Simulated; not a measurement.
# AlHO (singlet): PBE0, B3LYP, BHLYP over a scan of the distance Al1–O2, 6-31G

Aim: run AlHO (singlet) with these functionals over a scan of the distance Al1–O2, and hold them against the top wave-function level at the same points.

Program: an electronic-structure code, Gaussian basis. Level of theory: 6-31G, all electrons in the functionals. These are calculated values, not measurements.

Plan: PBE0, B3LYP, BHLYP, at 1.352 Å; 1.544 Å; 1.675 Å; 1.797 Å; 2.082 Å; 2.353 Å; 2.625 Å; 3.097 Å; 3.639 Å; 4.607 Å; 5.687 Å.

41 further runs of the same task are left out: 24 for a known fault of the program, 12 that didn't finish, 5 set aside as unsound or not needed.

## 1. The geometry

The geometry derives from a PBE0/def2-TZVP stationary point (not a proven minimum). One bond is set to the value named and the two fragments are kept rigid.

3 atoms, charge 0, spin multiplicity 1.

Atoms are counted from 1 here; the program's logs count them from 0.

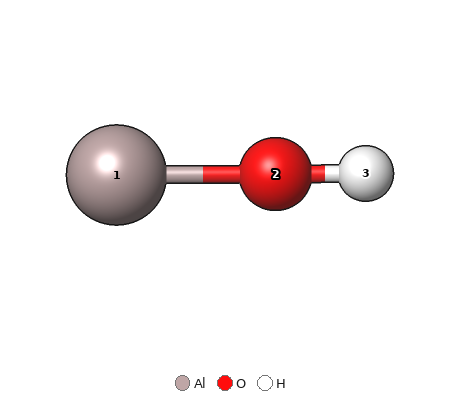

The structure; aluminium light grey, oxygen red, hydrogen white; atoms are numbered from 1 in the order of the file.

Coordinates:

```
Al    0.0000    0.0000    1.4330
O     0.0000    0.0000   -0.2415
H     0.0000    0.0000   -1.1915
```

No dispersion term is added. B3LYP takes the VWN-RPA correlation.

The geometry shown and the zero of energy belong to the point 1.675 Å. The yardstick, FCI, and other wave-function levels (R restricted, U unrestricted, valence and pair active spaces) come from earlier runs.

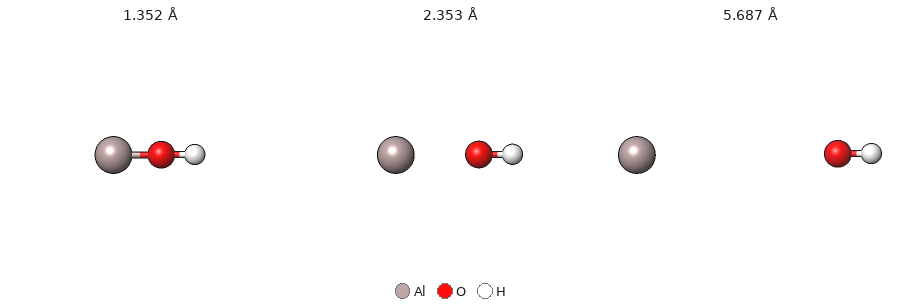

Three points of the scan; sticks are drawn by distance.

## 2. PBE0, 1.352 Å

in.yaml reads:

```yaml
crystal:
  periodic: [false, false, false]
  atoms:
    - {symbol: Al, position_ang: [0.000000, 0.000000, 1.218012]}
    - {symbol: O, position_ang: [0.000000, 0.000000, -0.133988]}
    - {symbol: H, position_ang: [0.000000, 0.000000, -1.084024]}
basis:
  gaussian: {orbitals: 6-31G}
hamiltonian: {xc: {name: PBE0}}
output: {forces: true, orbitals: {seedname: orbitals}}
```

On the command line:

```
$ dft run in.yaml --threads 1 --pin off --events-out ev --progress --plain --max-ram 2393MiB
```

What it wrote (excerpt; [...] marks lines left out):

```text
Functional definition: PBE0
  name "PBE0"
  cite "Adamo & Barone, J. Chem. Phys. 110, 6158 (1999) doi:10.1063/1.478522"
  cite "Perdew, Burke & Ernzerhof, Phys. Rev. Lett. 77, 3865 (1996) doi:10.1103/PhysRevLett.77.3865"
  parent pbe
[...]
250 factors; integrals over basis functions are off by at most 2.8e-4 eV
[...]
mean field -8651.22468534 eV, -317.9266431754 hartree, gradient 1.3e-5 eV, S^2 0.000000; 0 other end points of the search recorded, 0 dependent functions left out
[...]
reference -8651.22470546 eV, -317.9266439149 hartree; 11, 11 occupied and 13, 13 virtual orbitals, 250 factors
Total energy: -8651.22470546 eV, -317.9266439149 hartree
Atom 0 at     0.000000     0.000000     1.218012 Å, force    -0.000000    -0.000000    25.559406 eV/Å
Atom 1 at     0.000000     0.000000    -0.133988 Å, force     0.000000     0.000000   -25.721335 eV/Å
Atom 2 at     0.000000     0.000000    -1.084024 Å, force    -0.000000    -0.000000     0.161929 eV/Å
Dipole moment:    -0.000000    -0.000000    -0.561519 e Å
```

It took 0.48 s on 1 thread of Arm Neoverse V1, shared host.

## 3. PBE0, 1.544 Å

in.yaml reads:

```yaml
crystal:
  periodic: [false, false, false]
  atoms:
    - {symbol: Al, position_ang: [0.000000, 0.000000, 1.346012]}
    - {symbol: O, position_ang: [0.000000, 0.000000, -0.197988]}
    - {symbol: H, position_ang: [0.000000, 0.000000, -1.148024]}
basis:
  gaussian: {orbitals: 6-31G}
hamiltonian: {xc: {name: PBE0}}
output: {forces: true, orbitals: {seedname: orbitals}}
```

The command is unchanged.

What it wrote (excerpt; [...] marks lines left out):

```text
Functional definition: PBE0
  name "PBE0"
  cite "Adamo & Barone, J. Chem. Phys. 110, 6158 (1999) doi:10.1063/1.478522"
  cite "Perdew, Burke & Ernzerhof, Phys. Rev. Lett. 77, 3865 (1996) doi:10.1103/PhysRevLett.77.3865"
  parent pbe
[...]
248 factors; integrals over basis functions are off by at most 2.9e-4 eV
[...]
reference -8654.04038081 eV, -318.0301180756 hartree; 11, 11 occupied and 13, 13 virtual orbitals, 248 factors
Total energy: -8654.04038081 eV, -318.0301180756 hartree
Atom 0 at     0.000000     0.000000     1.346012 Å, force     0.000000    -0.000000     6.671865 eV/Å
Atom 1 at     0.000000     0.000000    -0.197988 Å, force    -0.000000     0.000000    -6.588656 eV/Å
Atom 2 at     0.000000     0.000000    -1.148024 Å, force     0.000000    -0.000000    -0.083208 eV/Å
Dipole moment:    -0.000000    -0.000000    -0.432621 e Å
```

It took 0.48 s on 1 thread of Arm Neoverse V1, shared host.

## 4. PBE0, 1.675 Å

in.yaml reads:

```yaml
crystal:
  periodic: [false, false, false]
  atoms:
    - {symbol: Al, position_ang: [0.000000, 0.000000, 1.432992]}
    - {symbol: O, position_ang: [0.000000, 0.000000, -0.241478]}
    - {symbol: H, position_ang: [0.000000, 0.000000, -1.191514]}
basis:
  gaussian: {orbitals: 6-31G}
hamiltonian: {xc: {name: PBE0}}
output: {forces: true, orbitals: {seedname: orbitals}}
```

Same command.

What it wrote (excerpt; [...] marks lines left out):

```text
Functional definition: PBE0
  name "PBE0"
  cite "Adamo & Barone, J. Chem. Phys. 110, 6158 (1999) doi:10.1063/1.478522"
  cite "Perdew, Burke & Ernzerhof, Phys. Rev. Lett. 77, 3865 (1996) doi:10.1103/PhysRevLett.77.3865"
  parent pbe
[...]
246 factors; integrals over basis functions are off by at most 3.0e-4 eV
[...]
reference -8654.49670644 eV, -318.0468877331 hartree; 11, 11 occupied and 13, 13 virtual orbitals, 246 factors
Total energy: -8654.49670644 eV, -318.0468877331 hartree
Atom 0 at     0.000000     0.000000     1.432992 Å, force    -0.000000    -0.000000     0.932754 eV/Å
Atom 1 at     0.000000     0.000000    -0.241478 Å, force     0.000000     0.000000    -0.682315 eV/Å
Atom 2 at     0.000000     0.000000    -1.191514 Å, force    -0.000000    -0.000000    -0.250439 eV/Å
Dipole moment:    -0.000000     0.000000    -0.317614 e Å
```

Wall time 0.48 s (1 thread of Arm Neoverse V1, shared host).

## 5. PBE0, 1.797 Å

in.yaml reads:

```yaml
crystal:
  periodic: [false, false, false]
  atoms:
    - {symbol: Al, position_ang: [0.000000, 0.000000, 1.514679]}
    - {symbol: O, position_ang: [0.000000, 0.000000, -0.282321]}
    - {symbol: H, position_ang: [0.000000, 0.000000, -1.232357]}
basis:
  gaussian: {orbitals: 6-31G}
hamiltonian: {xc: {name: PBE0}}
output: {forces: true, orbitals: {seedname: orbitals}}
```

Same command.

What it wrote (excerpt; [...] marks lines left out):

```text
Functional definition: PBE0
  name "PBE0"
  cite "Adamo & Barone, J. Chem. Phys. 110, 6158 (1999) doi:10.1063/1.478522"
  cite "Perdew, Burke & Ernzerhof, Phys. Rev. Lett. 77, 3865 (1996) doi:10.1103/PhysRevLett.77.3865"
  parent pbe
[...]
245 factors; integrals over basis functions are off by at most 3.0e-4 eV
[...]
reference -8654.41804679 eV, -318.0439970444 hartree; 11, 11 occupied and 13, 13 virtual orbitals, 245 factors
Total energy: -8654.41804679 eV, -318.0439970444 hartree
Atom 0 at     0.000000     0.000000     1.514679 Å, force     0.000000     0.000000    -1.915308 eV/Å
Atom 1 at     0.000000     0.000000    -0.282321 Å, force    -0.000000    -0.000000     2.310342 eV/Å
Atom 2 at     0.000000     0.000000    -1.232357 Å, force    -0.000000     0.000000    -0.395034 eV/Å
Dipole moment:     0.000000     0.000000    -0.193987 e Å
```

Wall time 0.45 s (1 thread of Arm Neoverse V1, shared host).

From 1.675 Å: +0.079 eV.

## 6. PBE0, 2.082 Å

in.yaml reads:

```yaml
crystal:
  periodic: [false, false, false]
  atoms:
    - {symbol: Al, position_ang: [0.000000, 0.000000, -1.704679]}
    - {symbol: O, position_ang: [0.000000, 0.000000, 0.377321]}
    - {symbol: H, position_ang: [0.000000, 0.000000, 1.327357]}
basis:
  gaussian: {orbitals: 6-31G}
hamiltonian: {xc: {name: PBE0}}
output: {forces: true, orbitals: {seedname: orbitals}}
```

The command is unchanged.

What it wrote (excerpt; [...] marks lines left out):

```text
Functional definition: PBE0
  name "PBE0"
  cite "Adamo & Barone, J. Chem. Phys. 110, 6158 (1999) doi:10.1063/1.478522"
  cite "Perdew, Burke & Ernzerhof, Phys. Rev. Lett. 77, 3865 (1996) doi:10.1103/PhysRevLett.77.3865"
  parent pbe
[...]
245 factors; integrals over basis functions are off by at most 3.5e-4 eV
[...]
reference -8653.46313005 eV, -318.0089045013 hartree; 11, 11 occupied and 13, 13 virtual orbitals, 245 factors
Total energy: -8653.46313005 eV, -318.0089045013 hartree
Atom 0 at     0.000000     0.000000    -1.704679 Å, force     0.000000     0.000000     4.108512 eV/Å
Atom 1 at     0.000000     0.000000     0.377321 Å, force    -0.000000    -0.000000    -4.799560 eV/Å
Atom 2 at     0.000000     0.000000     1.327357 Å, force     0.000000     0.000000     0.691048 eV/Å
Dipole moment:     0.000000     0.000000    -0.124088 e Å
```

It took 0.48 s on 1 thread of Arm Neoverse V1, shared host.

From 1.675 Å: +1.034 eV.

## 7. PBE0, 2.353 Å

in.yaml reads:

```yaml
crystal:
  periodic: [false, false, false]
  atoms:
    - {symbol: Al, position_ang: [0.000000, 0.000000, 1.885345]}
    - {symbol: O, position_ang: [0.000000, 0.000000, -0.467655]}
    - {symbol: H, position_ang: [0.000000, 0.000000, -1.417691]}
basis:
  gaussian: {orbitals: 6-31G}
hamiltonian: {xc: {name: PBE0}}
output: {orbitals: {seedname: orbitals}}
```

Launched as before.

What it wrote (excerpt; [...] marks lines left out):

```text
Functional definition: PBE0
  name "PBE0"
  cite "Adamo & Barone, J. Chem. Phys. 110, 6158 (1999) doi:10.1063/1.478522"
  cite "Perdew, Burke & Ernzerhof, Phys. Rev. Lett. 77, 3865 (1996) doi:10.1103/PhysRevLett.77.3865"
  parent pbe
[...]
245 factors; integrals over basis functions are off by at most 3.9e-4 eV
[...]
mean field -8652.34148590 eV, -317.9676848391 hartree, gradient 3.7e-5 eV, S^2 0.000000; 0 other end points of the search recorded, 0 dependent functions left out
reference -8652.34150888 eV, -317.9676856837 hartree; 11, 11 occupied and 13, 13 virtual orbitals, 245 factors
Total energy: -8652.34150888 eV, -317.9676856837 hartree
```

Wall time 0.39 s (1 thread of Arm Neoverse V1, shared host).

From 1.675 Å: +2.155 eV.

## 8. PBE0, 2.625 Å

in.yaml reads:

```yaml
crystal:
  periodic: [false, false, false]
  atoms:
    - {symbol: Al, position_ang: [0.000000, 0.000000, 2.066679]}
    - {symbol: O, position_ang: [0.000000, 0.000000, -0.558321]}
    - {symbol: H, position_ang: [0.000000, 0.000000, -1.508357]}
basis:
  gaussian: {orbitals: 6-31G}
hamiltonian: {xc: {name: PBE0}}
output: {forces: true, orbitals: {seedname: orbitals}}
```

Launched as before.

What it wrote (excerpt; [...] marks lines left out):

```text
Functional definition: PBE0
  name "PBE0"
  cite "Adamo & Barone, J. Chem. Phys. 110, 6158 (1999) doi:10.1063/1.478522"
  cite "Perdew, Burke & Ernzerhof, Phys. Rev. Lett. 77, 3865 (1996) doi:10.1103/PhysRevLett.77.3865"
  parent pbe
[...]
245 factors; integrals over basis functions are off by at most 4.0e-4 eV
[...]
reference -8651.33539105 eV, -317.9307115354 hartree; 11, 11 occupied and 13, 13 virtual orbitals, 245 factors
Total energy: -8651.33539105 eV, -317.9307115354 hartree
Atom 0 at     0.000000     0.000000     2.066679 Å, force     0.000000     0.000000    -3.360335 eV/Å
Atom 1 at     0.000000     0.000000    -0.558321 Å, force     0.000000    -0.000000     4.491432 eV/Å
Atom 2 at     0.000000     0.000000    -1.508357 Å, force    -0.000000     0.000000    -1.131097 eV/Å
Dipole moment:    -0.000000    -0.000000     0.689779 e Å
```

It took 0.45 s on 1 thread of Arm Neoverse V1, shared host.

From 1.675 Å: +3.161 eV.

## 9. PBE0, 3.097 Å

in.yaml reads:

```yaml
crystal:
  periodic: [false, false, false]
  atoms:
    - {symbol: Al, position_ang: [0.000000, 0.000000, 2.381345]}
    - {symbol: O, position_ang: [0.000000, 0.000000, -0.715655]}
    - {symbol: H, position_ang: [0.000000, 0.000000, -1.665691]}
basis:
  gaussian: {orbitals: 6-31G}
magnetization: {spin_polarized: true, initial_magnetization: 0}
hamiltonian: {xc: {name: PBE0}}
output: {orbitals: {seedname: orbitals}}
```

Same command.

What it wrote (excerpt; [...] marks lines left out):

```text
Functional definition: PBE0
  name "PBE0"
  cite "Adamo & Barone, J. Chem. Phys. 110, 6158 (1999) doi:10.1063/1.478522"
  cite "Perdew, Burke & Ernzerhof, Phys. Rev. Lett. 77, 3865 (1996) doi:10.1103/PhysRevLett.77.3865"
  parent pbe
[...]
245 factors; integrals over basis functions are off by at most 4.1e-4 eV
[...]
mean field -8650.17334246 eV, -317.8880070373 hartree, gradient 9.9e-6 eV, S^2 0.474257; 8 other end points of the search recorded, 0 dependent functions left out
reference -8650.17336618 eV, -317.8880079089 hartree; 11, 11 occupied and 13, 13 virtual orbitals, 245 factors
Total energy: -8650.17336618 eV, -317.8880079089 hartree
```

It took 2.7 s on 1 thread of Arm Neoverse V1, shared host.

From the report: ⟨S²⟩ of the determinant 0.474 (pure singlet: 0.00).

From 1.675 Å: +4.323 eV.

## 10. PBE0, 3.639 Å

in.yaml reads:

```yaml
crystal:
  periodic: [false, false, false]
  atoms:
    - {symbol: Al, position_ang: [0.000000, 0.000000, 2.742679]}
    - {symbol: O, position_ang: [0.000000, 0.000000, -0.896321]}
    - {symbol: H, position_ang: [0.000000, 0.000000, -1.846357]}
basis:
  gaussian: {orbitals: 6-31G}
magnetization: {spin_polarized: true, initial_magnetization: 0}
hamiltonian: {xc: {name: PBE0}}
output: {forces: true, orbitals: {seedname: orbitals}}
```

Launched as before.

What it wrote:

```text
Functional definition: PBE0
  name "PBE0"
  cite "Adamo & Barone, J. Chem. Phys. 110, 6158 (1999) doi:10.1063/1.478522"
  cite "Perdew, Burke & Ernzerhof, Phys. Rev. Lett. 77, 3865 (1996) doi:10.1103/PhysRevLett.77.3865"
  parent pbe
  parameter a = 0.25
  parameter kappa = 0.804
  parameter beta = 0.06672455060314922
  exchange = (1 - a)*pbe_x(kappa = kappa, mu = beta*pi^2/3) + a*exact_x
  correlation = pbe_c(beta = beta)
245 factors; integrals over basis functions are off by at most 4.2e-4 eV
mean field evaluation 1: about -8640.5729 eV, gradient 4.4e1 eV
mean field evaluation 2: about -8369.8858 eV, gradient 9.8e1 eV
mean field evaluation 4: about -8645.5203 eV, gradient 2.4e1 eV
mean field evaluation 8: about -8645.5171 eV, gradient 2.4e1 eV
mean field evaluation 16: about -8649.1260 eV, gradient 2.6e-5 eV
mean field evaluation 32: about -8649.6851 eV, gradient 1.6e-1 eV
mean field evaluation 64: about -8649.1259 eV, gradient 7.3e-2 eV
mean field evaluation 96: about -8649.3559 eV, gradient 1.8e-4 eV
mean field evaluation 128: about -8649.6855 eV, gradient 2.8e-4 eV
mean field evaluation 160: about -8649.3559 eV, gradient 3.5e-3 eV
mean field evaluation 192: about -8649.2716 eV, gradient 2.7e-1 eV
mean field -8649.68552759 eV, -317.8700801714 hartree, gradient 4.4e-6 eV, S^2 0.710943; 18 other end points of the search recorded, 0 dependent functions left out
the calculation of the forces begins
reference -8649.68555225 eV, -317.8700810778 hartree; 11, 11 occupied and 13, 13 virtual orbitals, 245 factors
Total energy: -8649.68555225 eV, -317.8700810778 hartree
Atom 0 at     0.000000     0.000000     2.742679 Å, force     0.000000    -0.000000    -0.547418 eV/Å
Atom 1 at     0.000000     0.000000    -0.896321 Å, force    -0.000000     0.000000     2.318050 eV/Å
Atom 2 at     0.000000     0.000000    -1.846357 Å, force     0.000000    -0.000000    -1.770632 eV/Å
Dipole moment:     0.000000    -0.000000     0.396555 e Å
```

It took 7.5 s on 1 thread of Arm Neoverse V1, shared host.

From the report: ⟨S²⟩ of the determinant 0.711 (pure singlet: 0.00). The determinant is far from a pure spin state, so its energy mixes those of several spin states (harmless only where they are near-degenerate, as at dissociation).

From 1.675 Å: +4.811 eV.

## 11. PBE0, 4.607 Å

in.yaml reads:

```yaml
crystal:
  periodic: [false, false, false]
  atoms:
    - {symbol: Al, position_ang: [0.000000, 0.000000, 3.388012]}
    - {symbol: O, position_ang: [0.000000, 0.000000, -1.218988]}
    - {symbol: H, position_ang: [0.000000, 0.000000, -2.169024]}
basis:
  gaussian: {orbitals: 6-31G}
magnetization: {spin_polarized: true, initial_magnetization: 0}
hamiltonian: {xc: {name: PBE0}}
output: {orbitals: {seedname: orbitals}}
```

Same command.

What it wrote (excerpt; [...] marks lines left out):

```text
Functional definition: PBE0
  name "PBE0"
  cite "Adamo & Barone, J. Chem. Phys. 110, 6158 (1999) doi:10.1063/1.478522"
  cite "Perdew, Burke & Ernzerhof, Phys. Rev. Lett. 77, 3865 (1996) doi:10.1103/PhysRevLett.77.3865"
  parent pbe
[...]
245 factors; integrals over basis functions are off by at most 4.3e-4 eV
[...]
mean field -8649.39716545 eV, -317.8594830582 hartree, gradient 9.3e-7 eV, S^2 0.855088; 16 other end points of the search recorded, 0 dependent functions left out
reference -8649.39719053 eV, -317.8594839800 hartree; 11, 11 occupied and 13, 13 virtual orbitals, 245 factors
Total energy: -8649.39719053 eV, -317.8594839800 hartree
```

It took 8.5 s on 1 thread of Arm Neoverse V1, shared host.

From the report: ⟨S²⟩ of the determinant 0.855 (pure singlet: 0.00). The determinant is far from a pure spin state, so its energy mixes those of several spin states (harmless only where they are near-degenerate, as at dissociation).

From 1.675 Å: +5.100 eV.

(Continued in part 2 of 3.)
